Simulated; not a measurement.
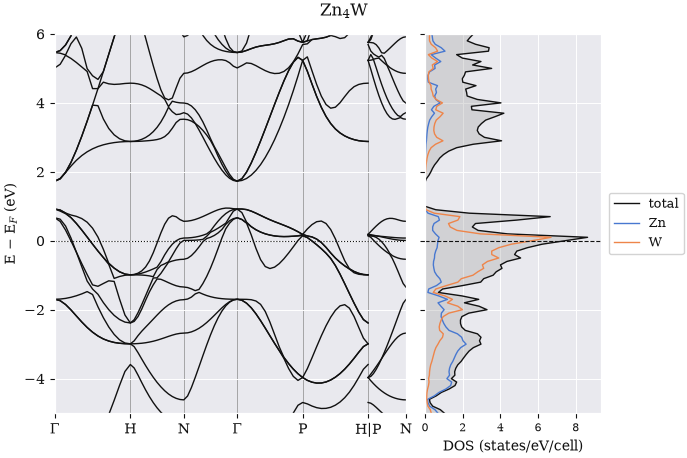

Write a caption that states what the plot shows.

Band structure and density of states of Zn₄W, space group Im-3m (No. 229), 5 atoms in the cell. DFT PBE, scalar-relativistic, plane waves, PAW, no spin polarisation, 10×10×10 k mesh, 420 eV cutoff. Energies are counted from the Fermi level. The partial curves are projected on Löwdin-orthogonalised atomic shells; they sum to less than the total at higher energies, where shells without a projector contribute.

A metal: 5 bands cross the Fermi level along this path. Bands cross the Fermi level on every line of the path. At Γ the nearest levels lie 1.70 eV below and 0.67 eV above the Fermi level. The density of states at the Fermi level isn't well fixed here: it changes fast, and within 0.3 eV it runs from 2.8 to 8.6 per eV and cell.

The structure is an invented one, so it need not be a known or stable phase. Spin-orbit coupling is left out, which matters for W. The run has no spin polarisation, and a density of states this high at the Fermi level may favour a magnetic state.

Cost: the PBE single point behind this (5 atoms in its input) took 98 s of wall time on one thread of Arm Neoverse V1, with a peak memory of 0.51 GiB. Launch command: `dft run input.yaml --threads 1 --pin off --max-ram 2560MiB --backend cpu --events-out ev --progress --plain --runs-dir out`. The host was shared, so the time is rough. The program was a development build.
